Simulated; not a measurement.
# S on the O site in SrO: how the atoms around it move

S on the O site in SrO, a crystal with space group Fm3̄m: charge state +1, in a supercell of 54 atoms whose total spin moment was set to 1 μB. The atoms were relaxed with r²SCAN.

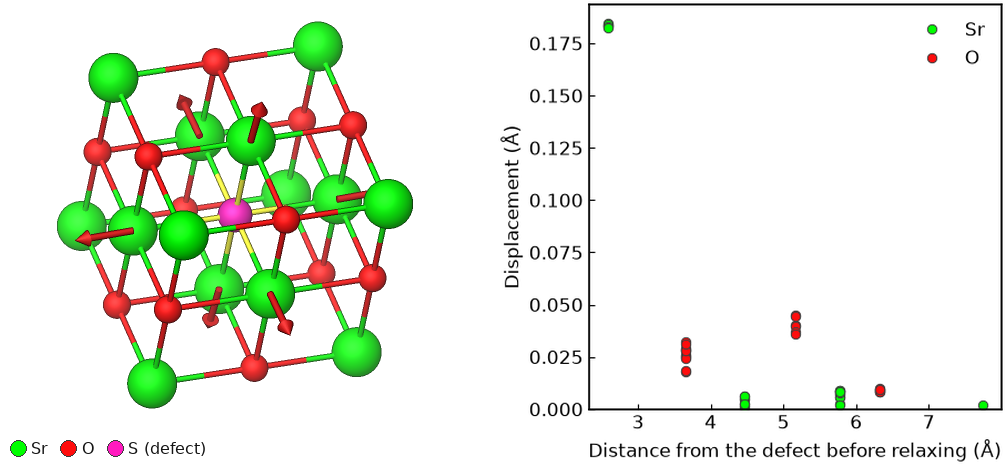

Left: the surroundings of the defect before relaxing, with arrows 8 times as long as the displacements. Right: how far each other atom moves.

The nearest neighbours of the S atom are six Sr. Their distance from it grows from 2.58 to 2.76 Å on average. The largest displacement of another atom is 0.18 Å; beyond 5.5 Å, half the shortest distance between a defect and its periodic image, no atom moves by more than 0.01 Å.

Measured cost: 9.3 min on 4 threads of Arm Neoverse V1, shared host (relaxation of atoms, r2SCAN, spin-polarised, Sr27SO26, 54 atoms, charge +1, k-mesh 1×1×1, cutoff 500 eV).
